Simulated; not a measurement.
# Neighbours in Tc, shell by shell

Tc in the hexagonal space group P6₃/mmc, a = 2.724 Å and c = 4.361 Å. This is the relaxed structure, by PBEsol.

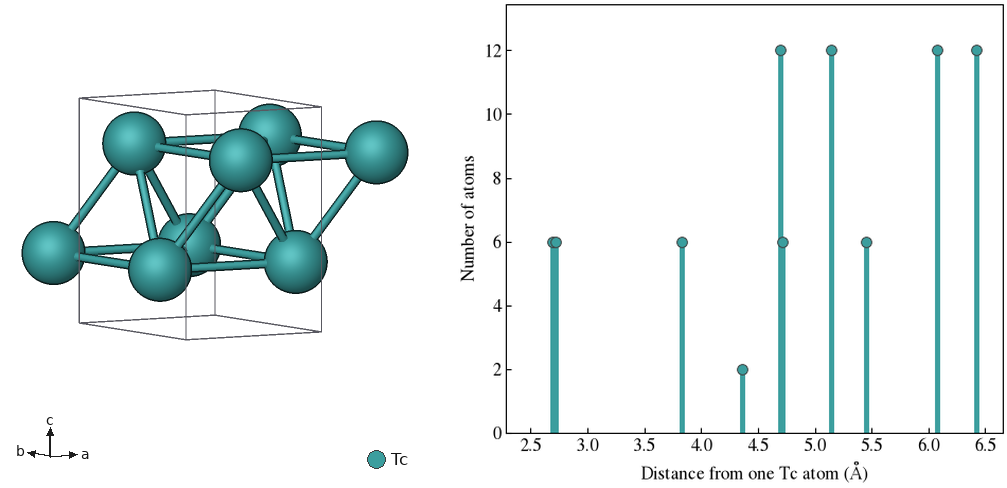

Counting outward from one Tc, the atoms come in shells: 6 Tc at 2.69 Å, 6 Tc at 2.72 Å, 6 Tc at 3.83 Å and 2 Tc at 4.36 Å. These are the distances at which a pair distribution function of the crystal peaks.

| distance (Å) | element | atoms |
| --- | --- | --- |
| 2.688 | Tc | 6 |
| 2.724 | Tc | 6 |
| 3.828 | Tc | 6 |
| 4.361 | Tc | 2 |
| 4.698 | Tc | 12 |
| 4.719 | Tc | 6 |
| 5.142 | Tc | 12 |
| 5.449 | Tc | 6 |
| 6.076 | Tc | 12 |
| 6.425 | Tc | 12 |

Run time: 36 s on 4 threads of Arm Neoverse V1, shared host (cell relaxation, PBEsol, Tc, 2 atoms, k-mesh 21×21×12, cutoff 1142.9 eV).
